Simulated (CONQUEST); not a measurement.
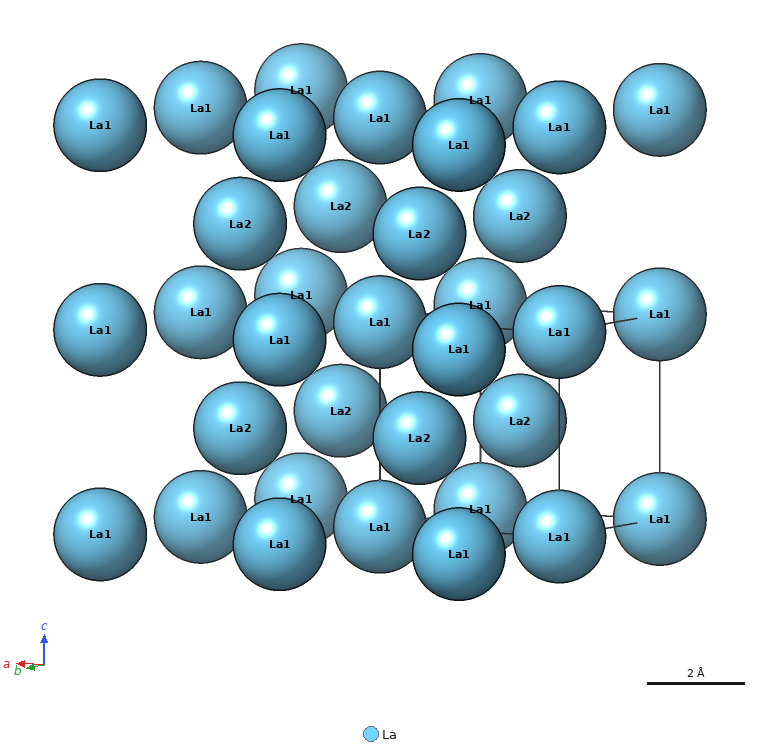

Figure 1. The structure (spheres-only view of the cell of the calculation, repeated 2 × 2 × 2, seen at an oblique angle; atoms are numbered from 1 in the order of the input).

Band-structure run, with input and output: La

La (Im-3m, 2 atoms in the cell), computed with Kohn-Sham DFT of a periodic cell, LDA-VWN, PseudoDojo NC PBEsol, no spin polarisation (CONQUEST 1.3).

The structure derives from a Materials Project entry.

## What the program printed
```
Simulation cell dimensions:     4.2477 A  x     4.2477 A  x     4.2477 A

      Atomic coordinates (A )
         Atom         X         Y         Z  Species
            1    0.0000    0.0000    0.0000        1
            2    4.0135    4.0135    4.0135        1
    Using
        This calculation includes non-local pseudopotentials,
         with a maximum core radius of      7.86147460

    Job title: La
    Job to be run: static calculation

    Ground state search:
      Support functions represented with PAO basis
      1:1 PAO to SF mapping
      Non-spin-polarised electrons
      Solving for the K matrix using diagonalisation
      Using order  1 Methfessel-Paxton smearing

    Integration grid size:     40 x   40 x   40

    Integration grid spacing:  0.106 A  x 0.106 A  x 0.106 A

    Number of species:  1
    --------------------------------------------------------
    |   #  mass (au)  Charge (e)  SF Rad (A )  NSF  Label  |
    --------------------------------------------------------
    |   1    138.910      11.000        4.354   16  La     |
    --------------------------------------------------------

    LibXC version:  6. 2. 2
    Using the LDA functional Slater exchange
    Using the LDA functional Vosko, Wilk & Nusair (VWN5)

           radial cut-off to be used is taken to be max PAO cut-off radius for this species:    7.861475

           greatest ang. mom. for making density from PAOs:  2
    Minimum blocs/proc is     1000. Maximum blocs/proc is     1000
    set_atom_dens: In set_atomic_density, electrons :      22.000000000000
 matrix_size & matrix_size_padH =           32          32

    Screened ion int: energy:     -49.705209727759 Ha

          Harris-Foulkes Energy            :       -70.198227959090516 Ha
          GroundState Energy (kT --> 0)    :       -70.198261311816552 Ha
          Free Energy (E-TS)               :       -70.198277988179569 Ha
          DFT Total Energy                 :       -70.207533790072631 Ha
          Total number of electrons        :        22.000086051140315
      | Number of electrons      =        22.000086
      |* band energy as 2Tr[K.H] =       -16.445689498647496 Ha
      |  screened ion-ion energy =       -49.705209727758856 Ha
      |  Ha correction           =         0.167362264341251 Ha
      |  XC correction           =        -4.214690997025414 Ha
      | GS Energy with kT -> 0   =       -70.198261311816552 Ha
      | Free Energy as E-TS      =       -70.198277988179569 Ha
      |* Harris-Foulkes energy   =       -70.198227959090516 Ha
      |* DFT total energy        =       -70.207533790072631 Ha
      |  estimated accuracy      =         0.009305830982115 Ha
    get_E_and_F: Change in energy during last step of electronic optimisation:  0.00000E+00

    BIBLIOGRAPHY: Please consider citing the following references in the conquest.bib file

    CONQUEST:         Bowler2002pt, Miyazaki2004, Nakata2020
    Basis:            Bowler2019
    DM:               Bowler:2006xr
    Pseudopotentials: Hamann2013, Bowler2019
    XC references from LibXC:
      P. A. M. Dirac.,  Math. Proc. Cambridge Philos. Soc. 26, 376 (1930)

    Warnings written to file Conquest_warnings; please check
```

## File coords.dat
```
    4.2476621420     0.0000000000     0.0000000000
    0.0000000000     4.2476621420     0.0000000000
    0.0000000000     0.0000000000     4.2476621420
2
  0.0000000000   0.0000000000   0.0000000000 1 T T T
  2.1238310710   2.1238310710   2.1238310710 1 T T T
```

The run was set up as follows.

## The input
```
IO.Title La
IO.Coordinates coords.dat
IO.FractionalAtomicCoords F
IO.Iprint 2
IO.Iprint_init 1
General.NumberOfSpecies 1
General.PseudopotentialType hamann
General.DistanceUnits A
General.FunctionalType -1007
General.DifferentFunctional T
AtomMove.TypeOfRun static
AtomMove.FullStress T
Grid.GridCutoff 120
DM.SolutionMethod diagon
Diag.MPMesh F
Diag.kT 0.00734986
minE.SCTolerance 1e-6
Diag.SmearingType 1
Diag.MPOrder 1
SC.MaxIters 100
minE.SelfConsistent F
General.LoadRho T
Diag.KspaceLines T
Diag.NumKptLines 6
Diag.NumKpts 8
IO.writeDOS T
%block ChemicalSpeciesLabel
1 138.910 La
%endblock
%block Diag.KpointLines
0.000000 0.000000 0.000000
0.000000 0.500000 0.000000
0.000000 0.500000 0.000000
0.500000 0.500000 0.000000
0.500000 0.500000 0.000000
0.000000 0.000000 0.000000
0.000000 0.000000 0.000000
0.500000 0.500000 0.500000
0.500000 0.500000 0.500000
0.000000 0.500000 0.000000
0.500000 0.500000 0.000000
0.500000 0.500000 0.500000
%endblock
```

Command:
```bash
Conquest (self-consistent run, then this one in the same folder)
```

## Key numbers

```json
{"quantity": "outcome", "value": "converged"}
{"quantity": "space group (tolerance 0.01 Å)", "value": "Im-3m (229)"}
{"quantity": "electrons treated", "value": "22"}
{"quantity": "Fermi energy of the self-consistent step", "value": "−5.076 eV"}
{"quantity": "gap on the band path", "value": "0.00 eV"}
{"quantity": "hardware", "value": "1 thread of Intel Xeon (Granite Rapids), 64 GiB of memory available, shared host"}
{"quantity": "wall time", "value": "2.6 s"}
{"quantity": "peak memory", "value": "0.21 GiB"}
```

## Remarks

Further notes kept with the run: read_and_write: Functional in input file differs to pseudopotential but proceeding: -1007 -116133. Points of doubt noted for this run: output prints bohr positions as angstrom; potential of other functional; small atomic basis.
